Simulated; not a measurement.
Run report: HBr, single-point calculation

HBr, computed with RKS wB97M-V/def2-TZVPP.

The geometry comes from this level: PBE0-D4/def2-TZVP.

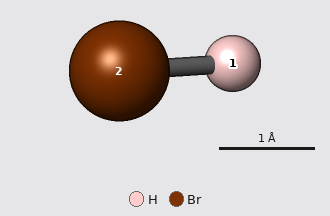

The structure (ball-and-stick view, seen at a tilt; atoms are numbered from 1 in the order of the input).

The input:
```yaml
crystal:
  periodic: [false, false, false]
  atoms:
    - {symbol: H, position_ang: [0.321920, -0.697961, -0.883117]}
    - {symbol: Br, position_ang: [0.717941, -1.556876, -1.943012]}
basis:
  gaussian: {orbitals: def2-TZVPP}
hamiltonian: {xc: {name: wB97M-V}}
```

Command:
```bash
dft run in.yaml --threads 4 --pin off --events-out ev --progress --plain --max-ram 9574MiB
```

The program's output:
```
Functional definition: wB97M-V
  name "wB97M-V"
  cite "Mardirossian & Head-Gordon, J. Chem. Phys. 144, 214110 (2016) doi:10.1063/1.4952647"
  cite "Becke, J. Chem. Phys. 107, 8554 (1997) doi:10.1063/1.475007"
  cite "Vydrov & Van Voorhis, J. Chem. Phys. 133, 244103 (2010) doi:10.1063/1.3521275"
  # Of w^i u^j: cxij and so on, Table III.
  parameter omega = 0.3/bohr
  parameter cx = 0.15
  parameter cx01 = 1.007
  parameter cx10 = 0.259
  parameter css00 = 0.443
  parameter css04 = -1.437
  parameter css10 = -4.535
  parameter css20 = -3.390
  parameter css43 = 4.278
  parameter cos00 = 1.000
  parameter cos10 = 1.358
  parameter cos20 = 2.924
  parameter cos21 = -8.812
  parameter cos60 = -1.390
  parameter cos61 = 9.142
  parameter b = 6.0
  parameter c = 0.01
  gx(w, u) = 1 - cx + cx01*u + cx10*w
  gss(w, u) = css00 + css04*u^4 + css10*w + css20*w^2 + css43*w^4*u^3
  gos(w, u) = cos00 + cos10*w + (cos20 + cos21*u)*w^2 + (cos60 + cos61*u)*w^6
  exchange = spin_sum(e_x_unif_sr(omega)*gx(b97_w, b97_u_x)) + cx*exact_x_sr(omega) + exact_x_lr(omega)
  correlation = spin_sum(e_c_pw_mod_same_spin*gss(b97_w, b97_u_same))
      + integral(e_c_pw_mod_opposite_spin*gos(b97_w_opposite, b97_u_opposite)) + vv10(b, c)
467 factors; their error is unknown
72 factors; integrals over basis functions are off by at most 1.1e-4 eV
mean field evaluation 1: about -70058.1771 eV, gradient 8.2e0 eV
mean field evaluation 2: about -70058.3741 eV, gradient 4.1e0 eV
mean field evaluation 4: about -70058.4199 eV, gradient 3.0e-1 eV
mean field evaluation 8: about -70058.6756 eV, gradient 5.3e-3 eV
mean field -70058.67557219 eV, -2574.6088398021 hartree, gradient 8.6e-6 eV, S^2 0.000000; 0 other end points of the search recorded, 0 dependent functions left out
reference -70058.67559799 eV, -2574.6088407504 hartree; 18, 18 occupied and 44, 44 virtual orbitals, 467 factors
Total energy: -70058.67559799 eV, -2574.6088407504 hartree
```

Results in brief:

```json
{"quantity": "outcome", "value": "converged"}
{"quantity": "total energy", "value": "−70058.6756 eV"}
{"quantity": "SCF solution under orbital rotations", "value": "stable"}
{"quantity": "hardware", "value": "4 threads of AMD EPYC, 31 GiB of memory available, shared host"}
{"quantity": "peak memory", "value": "0.38 GiB"}
```

The wB97M-V/def2-TZVPP run behind this (2 atoms in its input) took 0.25 s of wall time on 4 threads of AMD EPYC 9R45. The machine was shared with other jobs. The program was a development build.
